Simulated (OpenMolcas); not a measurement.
Multiconfigurational calculation for Cu³⁺

- system: Cu³⁺, among 6 point charges of −1 e at 1.85 Å, tetragonal octahedron (D4h), axial distortion 0.94, whose field is part of the energies.
- method: state-averaged CASSCF, active space 8 electrons in the shell 3d, basis ANO-RCC-VDZP, DKH2 scalar Hamiltonian, spin-orbit coupling by RASSI with atomic mean-field integrals (OpenMolcas)

## The input
```
&GATEWAY
Coord
1

Cu 0.0 0.0 0.0
Basis=ANO-RCC-VDZP
Group=XYZ
NoMove
AngMom=0.0 0.0 0.0
AMFI
XField
3 Angstrom 0
1.850000 0.000000 0.000000 -1.000000
0.000000 1.850000 0.000000 -1.000000
0.000000 0.000000 1.739000 -1.000000
&SEWARD
&RASSCF
FileOrb=start.orb
Symmetry=1
Spin=3
nActEl=8 0 0
Inactive=3 6
Ras2=5 0
CIRoot=10 10 1
SDav=10
CIMx=300
Iter=120 100
PrWF=0.3
OrbListing=Nothing
MaxOrb=0
>>> COPY $Project.JobIph JOB001
&RASSCF
FileOrb=start.orb
Symmetry=1
Spin=1
nActEl=8 0 0
Inactive=3 6
Ras2=5 0
CIRoot=15 15 1
SDav=15
CIMx=300
Iter=120 100
PrWF=0.3
OrbListing=Nothing
MaxOrb=0
>>> COPY $Project.JobIph JOB002
&RASSI
NrOfJobIphs=2 10 15
1 2 3 4 5 6 7 8 9 10
1 2 3 4 5 6 7 8 9 10 11 12 13 14 15
IphNames
JOB001
JOB002
EJob
SpinOrbit
DIPRint=1.0
SOCoupling=1000.0
Subsets=2
Property=9
'ANGMOM' 1 'ANGMOM' 2 'ANGMOM' 3 'MLTPL  1' 1 'MLTPL  1' 2 'MLTPL  1' 3
'AMFI' 1 'AMFI' 2 'AMFI' 3
SOProperty=3
'ANGMOM' 1 'ANGMOM' 2 'ANGMOM' 3
```

The file start.orb holds starting orbitals from an earlier step. A driver script formed the levels outside the program, from RASSI's spin-orbit matrix and the active-space energies, averaged over the components of each term or state.

Hardware: 1 thread of Arm Neoverse V1, 24 GiB of memory available, shared host.

Launched with:
```bash
OMP_NUM_THREADS=1 MOLCAS_MEM=1689 MOLCAS_PROJECT=a pymolcas a.inp > a.log  # once for each step of the input, in one work folder
```

## Log (extracts)
```
--- SEWARD ---
Basis set label: CU.ANO-RCC...5S4P2D1F.

      Electronic valence basis set:
      ------------------
      Associated Effective Charge  29.000000 au
      Associated Actual Charge     29.000000 au
      Nuclear Model: Point charge

      Shell  nPrim  nBasis  Cartesian Spherical Contaminant
         s      21       5        X
         p      15       4        X
         d      10       2                 X
         f       6       1                 X
                  Relativistic Douglas-Kroll-Hess integrals:
                    - DKH order of Hamiltonian: 2
                    - DKH order of Properties : 0
                  Atomic mean-field integrals
--- RASSCF ---
Wave function specifications:
      -----------------------------

      Number of closed shell electrons          18
      Number of electrons in active shells       8
      Max number of holes in RAS1 space          0
      Max nr of electrons in RAS3 space          0
      Number of inactive orbitals                9
      Number of active orbitals                  5
      Number of secondary orbitals              20
      Spin quantum number                      1.0
      State symmetry                             1
Orbital specifications:
      -----------------------

      Symmetry species                           1   2
                                                ag  au
      Frozen orbitals                            0   0
      Inactive orbitals                          3   6
      Active orbitals                            5   0
      RAS1 orbitals                              0   0
      RAS2 orbitals                              5   0
      RAS3 orbitals                              0   0
      Secondary orbitals                         7  13
      Deleted orbitals                           0   0
      Number of basis functions                 15  19
      Number of CSFs                            10
      Number of root(s) required                10
      Iter CI   SX   CI       RASSCF       Energy    max ROT     max BLB   max BLB  Level Ln srch  Step   QN
          iter iter root      energy       change     param      element    value   shift minimum  type update
 Nr of preliminary CI iterations:   1
      Total energies have been shifted. Add                -1000.00 au
        1   1    5    0  -655.73181193    0.00E+00  -1.50E-01*   6  13 1  7.71E-01*  0.00   0.00    SX    NO
        2   1    6    0  -656.03433900   -3.03E-01*  8.17E-02    4  10 2  4.85E-01*  0.00   0.00    SX    NO
        3   1    5    0  -656.07978411   -4.54E-02* -6.59E-02    6  12 2 -2.88E-01*  0.00   0.00    SX    NO
        4   1    5    0  -656.10680090   -2.70E-02*  5.18E-02    4  10 2  2.34E-01*  0.00   0.00    SX    NO
        5   1    5    0  -656.11809536   -1.13E-02*  2.11E-02    6  12 2 -1.86E-01*  0.00   0.55    LS   YES
        6   1    5    0  -656.14266777   -2.46E-02* -2.65E-03    6  13 1  1.74E-02*  0.00   1.11    QN   YES
        7   1    4    0  -656.14290754   -2.40E-04*  7.51E-05    5  11 2  1.17E-03*  0.00   0.97    QN   YES
        8   1    4    0  -656.14290801   -4.71E-07* -1.06E-05    5  11 2  9.39E-05   0.00   1.05    QN   YES
        9   1    3    0  -656.14290801   -4.02E-09  -1.98E-06    6  13 1  8.17E-06   0.00   1.09    QN   YES
      Convergence after  9 iterations
       10   1    3    0  -656.14290801   -4.27E-11  -1.98E-06    8  15 1  5.81E-07   0.00   1.09    QN   YES
      Natural orbitals and occupation numbers for root  1
      sym 1:   2.000000   2.000000   1.000000   2.000000   1.000000
      Natural orbitals and occupation numbers for root  2
      sym 1:   1.000000   2.000000   1.000000   2.000000   2.000000
      Natural orbitals and occupation numbers for root  3
      sym 1:   1.979511   1.020489   1.020489   1.979511   2.000000
::    RASSCF root number  1 Total energy:  -1656.18497512
::    RASSCF root number  2 Total energy:  -1656.17585094
::    RASSCF root number  3 Total energy:  -1656.17485795
::    RASSCF root number  4 Total energy:  -1656.17485795
::    RASSCF root number  5 Total energy:  -1656.16772001
::    RASSCF root number  6 Total energy:  -1656.16665922
::    RASSCF root number  7 Total energy:  -1656.16665922
::    RASSCF root number  8 Total energy:  -1656.07427616
::    RASSCF root number  9 Total energy:  -1656.07427616
::    RASSCF root number 10 Total energy:  -1656.06894738
--- RASSCF ---
Wave function specifications:
      -----------------------------

      Number of closed shell electrons          18
      Number of electrons in active shells       8
      Max number of holes in RAS1 space          0
      Max nr of electrons in RAS3 space          0
      Number of inactive orbitals                9
      Number of active orbitals                  5
      Number of secondary orbitals              20
      Spin quantum number                      0.0
      State symmetry                             1
Orbital specifications:
      -----------------------

      Symmetry species                           1   2
                                                ag  au
      Frozen orbitals                            0   0
      Inactive orbitals                          3   6
      Active orbitals                            5   0
      RAS1 orbitals                              0   0
      RAS2 orbitals                              5   0
      RAS3 orbitals                              0   0
      Secondary orbitals                         7  13
      Deleted orbitals                           0   0
      Number of basis functions                 15  19
      Number of CSFs                            15
      Number of root(s) required                15
      Iter CI   SX   CI       RASSCF       Energy    max ROT     max BLB   max BLB  Level Ln srch  Step   QN
          iter iter root      energy       change     param      element    value   shift minimum  type update
 Nr of preliminary CI iterations:   1
      Total energies have been shifted. Add                -1000.00 au
        1   1    4    0  -656.04623367    0.00E+00   3.29E-03    4  11 1 -1.25E-02*  0.00   0.00    SX    NO
        2   1    5    0  -656.04631133   -7.77E-05*  2.12E-03    6  12 2 -1.10E-02*  0.00   0.00    SX    NO
        3   1    5    0  -656.04633058   -1.92E-05* -1.89E-03    6  12 2  7.78E-03*  0.00   0.00    SX    NO
        4   1    4    0  -656.04634344   -1.29E-05* -1.59E-03    6  12 2 -6.83E-03*  0.00   0.00    SX    NO
        5   1    4    0  -656.04635277   -9.33E-06* -7.26E-04    6  12 2  5.75E-03*  0.00   0.54    LS   YES
        6   1    3    0  -656.04637650   -2.37E-05* -3.37E-06    4  11 1 -2.07E-05   0.00   1.00    QN   YES
        7   1    2    0  -656.04637650   -4.05E-10  -2.04E-07    6  12 2 -2.44E-06   0.00   1.05    QN   YES
      Convergence after  7 iterations
        8   1    2    0  -656.04637650   -4.55E-12  -2.04E-07    6  12 2 -2.63E-07   0.00   1.05    QN   YES
      Natural orbitals and occupation numbers for root  1
      sym 1:   2.000000   1.719544   1.280456   1.280456   1.719544
      Natural orbitals and occupation numbers for root  2
      sym 1:   1.650869   1.930592   1.133728   1.354219   1.930592
      Natural orbitals and occupation numbers for root  3
      sym 1:   1.350813   1.649187   1.350813   2.000000   1.649187
::    RASSCF root number  1 Total energy:  -1656.09566084
::    RASSCF root number  2 Total energy:  -1656.09433854
::    RASSCF root number  3 Total energy:  -1656.08994213
::    RASSCF root number  4 Total energy:  -1656.08782313
::    RASSCF root number  5 Total energy:  -1656.08782313
::    RASSCF root number  6 Total energy:  -1656.04905680
::    RASSCF root number  7 Total energy:  -1656.04804083
::    RASSCF root number  8 Total energy:  -1656.04804083
::    RASSCF root number  9 Total energy:  -1656.04401249
::    RASSCF root number 10 Total energy:  -1656.04150536
::    RASSCF root number 11 Total energy:  -1656.04005778
::    RASSCF root number 12 Total energy:  -1656.03880261
::    RASSCF root number 13 Total energy:  -1656.03866919
::    RASSCF root number 14 Total energy:  -1656.03866919
::    RASSCF root number 15 Total energy:  -1655.85320465
--- RASSI ---
SPIN-FREE ENERGIES:
  (Shifted by EMIN (a.u.) =      -1656.1849751211)

 SF State       Relative EMIN(au)   Rel lowest level(eV)    D:o, cm**(-1)      L_eff

     1             0.0000000000        0.0000000000              0.0000         3.0
     2             0.0091241820        0.2482816412           2002.5265         3.0
     3             0.0101171722        0.2753022804           2220.4626         3.0
     4             0.0101171722        0.2753022804           2220.4626         3.0
     5             0.0172551111        0.4695354916           3787.0591         3.0
     6             0.0183159017        0.4984010756           4019.8758         3.0
     7             0.0183159017        0.4984010756           4019.8758         3.0
    11             0.0893142771        2.4303652923          19602.2180         2.1
    12             0.0906365781        2.4663469343          19892.4296         2.1
    13             0.0950329931        2.5859794813          20857.3311         2.0
    14             0.0971519915        2.6436403658          21322.3975         2.0
    15             0.0971519915        2.6436403658          21322.3975         2.0
     8             0.1106989649        3.0122722902          24295.6145         1.0
     9             0.1106989649        3.0122722902          24295.6145         1.0
    10             0.1160277379        3.1572755913          25465.1450         1.0
    16             0.1359183197        3.6985258966          29830.6231         4.0
    17             0.1369342919        3.7261719062          30053.6032         4.0
    18             0.1369342919        3.7261719062          30053.6032         4.0
    19             0.1409626331        3.8357886563          30937.7219         4.0
    20             0.1434697648        3.9040111848          31487.9737         4.0
    21             0.1449173433        3.9434018019          31805.6805         4.0
    22             0.1461725130        3.9775567099          32081.1584         4.0
    23             0.1463059304        3.9811871828          32110.4401         4.0
    24             0.1463059304        3.9811871828          32110.4401         4.0
    25             0.3317704677        9.0279343416          72815.2011         0.0
     Dipole printing threshold changed to   1.00000000E+00
Eigenvalues of complex Hamiltonian:
   -----------------------------------
  (Shifted by EMIN (a.u.) =      -1656.1849751211)

 SO State       Relative EMIN(au)   Rel lowest level(eV)    D:o, cm**(-1)     J-value

     1            -0.0030014145        0.0000000000              0.0000         3.3
     2            -0.0029797674        0.0005890476              4.7510         2.9
     3            -0.0029797674        0.0005890476              4.7510         2.9
     4             0.0044645096        0.2031581443           1638.5809         3.5
     5             0.0057700811        0.2386845559           1925.1208         3.6
     6             0.0057700811        0.2386845559           1925.1208         3.6
     7             0.0059444538        0.2434294764           1963.3911         3.3
     8             0.0080009260        0.2993889368           2414.7346         2.0
     9             0.0113532004        0.3906089697           3150.4738         2.3
    10             0.0114871420        0.3942537059           3179.8706         2.7
    11             0.0119531234        0.4069337059           3282.1417         2.4
    12             0.0120002306        0.4082155579           3292.4805         2.5
    13             0.0120002306        0.4082155579           3292.4805         2.5
    14             0.0160053217        0.5171996402           4171.4964         2.7
    15             0.0173482918        0.5537437169           4466.2443         2.2
    16             0.0173482918        0.5537437169           4466.2443         2.2
    17             0.0218696594        0.6767763981           5458.5698         2.0
    18             0.0218696594        0.6767763981           5458.5698         2.0
    19             0.0230009451        0.7075602504           5706.8583         2.1
    20             0.0236671202        0.7256877984           5853.0668         1.5
    21             0.0245577087        0.7499219470           6048.5284         1.2
    22             0.0883153218        2.4848549835          20041.7070         1.1
    23             0.0897355934        2.5235025408          20353.4206         2.1
    24             0.0930372052        2.6133439764          21078.0407         1.0
    25             0.0951072496        2.6696727518          21532.3629         1.8
    26             0.0951072496        2.6696727518          21532.3629         1.8
    27             0.1102553496        3.0818735537          24856.9866         1.0
    28             0.1111125941        3.1052003635          25045.1300         1.0
    29             0.1120399247        3.1304343144          25248.6555         1.5
    30             0.1120399247        3.1304343144          25248.6555         1.5
    31             0.1121735105        3.1340693699          25277.9742         1.7
    32             0.1128474218        3.1524074307          25425.8806         1.0
    33             0.1172406442        3.2719531019          26390.0815         1.1
    34             0.1172406442        3.2719531019          26390.0815         1.1
    35             0.1176917567        3.2842284986          26489.0893         0.9
    36             0.1361154237        3.7855620174          30532.6168         3.8
    37             0.1370885794        3.8120429339          30746.1998         3.8
    38             0.1370885794        3.8120429339          30746.1998         3.8
    39             0.1411284998        3.9219747674          31632.8598         3.5
    40             0.1436074732        3.9894310703          32176.9316         3.5
    41             0.1450543306        4.0288020672          32494.4801         1.6
Weights of the five most important spin-orbit-free states for each spin-orbit state.

 SO State  Total energy (au)           Spin-free states, spin, and weights
 -------------------------------------------------------------------------------------------------------
    1        -0.003001       1 1.0  0.8116    4 1.0  0.0934    3 1.0  0.0934   20 0.0  0.0007    7 1.0  0.0004
    2        -0.002980       1 1.0  0.8172    2 1.0  0.0970    3 1.0  0.0566    4 1.0  0.0180    6 1.0  0.0046
    3        -0.002980       1 1.0  0.8172    2 1.0  0.0970    4 1.0  0.0566    3 1.0  0.0180    7 1.0  0.0046
    4         0.004465       2 1.0  0.5493    4 1.0  0.1682    3 1.0  0.1682    7 1.0  0.0565    6 1.0  0.0565
    5         0.005770       2 1.0  0.4025    4 1.0  0.3873    5 1.0  0.1068    6 1.0  0.0578    3 1.0  0.0306
    6         0.005770       2 1.0  0.4025    3 1.0  0.3873    5 1.0  0.1068    7 1.0  0.0578    4 1.0  0.0306
    7         0.005944       3 1.0  0.3802    4 1.0  0.3802    5 1.0  0.1995    6 1.0  0.0193    7 1.0  0.0193
    8         0.008001       3 1.0  0.3542    4 1.0  0.3542    6 1.0  0.1455    7 1.0  0.1455   21 0.0  0.0007
    9         0.011353       4 1.0  0.3684    3 1.0  0.3684    1 1.0  0.1765    6 1.0  0.0423    7 1.0  0.0423
   10         0.011487       7 1.0  0.3809    6 1.0  0.3809    5 1.0  0.2344    3 1.0  0.0013    4 1.0  0.0013
   11         0.011953       2 1.0  0.3646    4 1.0  0.3168    3 1.0  0.3168    6 1.0  0.0009    7 1.0  0.0009
   12         0.012000       2 1.0  0.3874    4 1.0  0.2192    1 1.0  0.1701    5 1.0  0.1288    3 1.0  0.0567
```

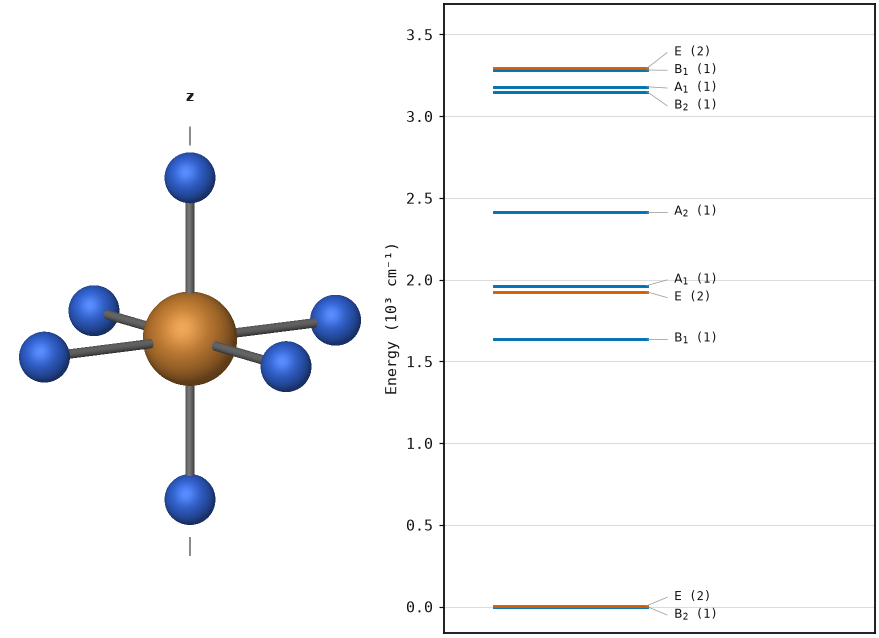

Fig. 1: Cu³⁺ (3d⁸) among 6 point charges of −1 e at 1.85 Å, arranged as: tetragonal octahedron (D4h), axial distortion 0.94, with its levels. Labels give the representation in O, Td, D4 or D3 as the site allows (double group for half-integer spin) where it could be assigned and, in brackets, the degeneracy; spin-free states, where drawn, share the zero of the spin-orbit levels. The ground level is B₂, non-degenerate, 100 % from states of spin multiplicity 3. The next level lies at 4.8 cm⁻¹ (E).

## Key numbers

```
                                 quantity                value
                                  outcome            converged
      energy of the lowest spin-free term  −1656.18498 hartree
    energy of the lowest spin-orbit level  −1656.18798 hartree
largest spread among components of a term             0.0 cm⁻¹
                                wall time                4.9 s
```

## Notes

Without dynamic correlation the splittings between terms come out too large, often by 20 to 50 %. To bear in mind: point charges lack covalency, field too small at true ligand charges.
